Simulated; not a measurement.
# Bands of MoS₂ along high-symmetry lines, by element

Two layers of MoS₂, a = 3.169 Å in the plane. Calculated with the PBE functional (a plane-wave cutoff of 420 eV and 12 × 12 × 1 k-points). The size of the dots shows how much of each state lies on each element, as shares of the weight projected on atoms.

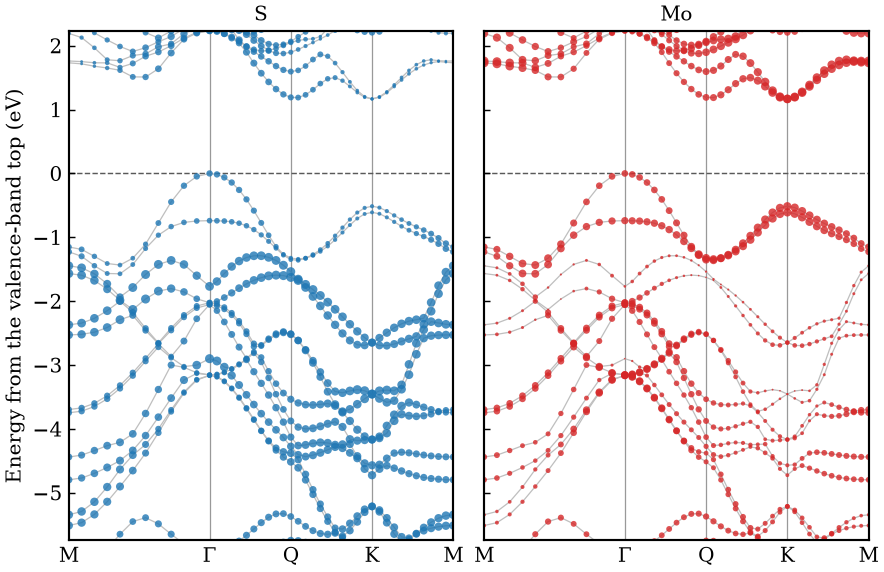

At the valence-band top, at Γ, 52 % of the weight lies on Mo and 48 % on S. At the conduction-band bottom, at K, 87 % of the weight lies on Mo and 13 % on S. Along this path the valence-band top lies at Γ and the conduction-band bottom at K. That makes an indirect gap of 1.17 eV. Vertical transitions start at 1.68 eV, at K. PBE as a rule gives too small a gap, so the measured one is probably larger. Spin–orbit coupling isn't included.

Run time: 5.6 s on 4 threads of Arm Neoverse V2, shared host (SCF and bands, PBE+D3(BJ), MoS2, 6 atoms, k-mesh 12×12×1, cutoff 420 eV).
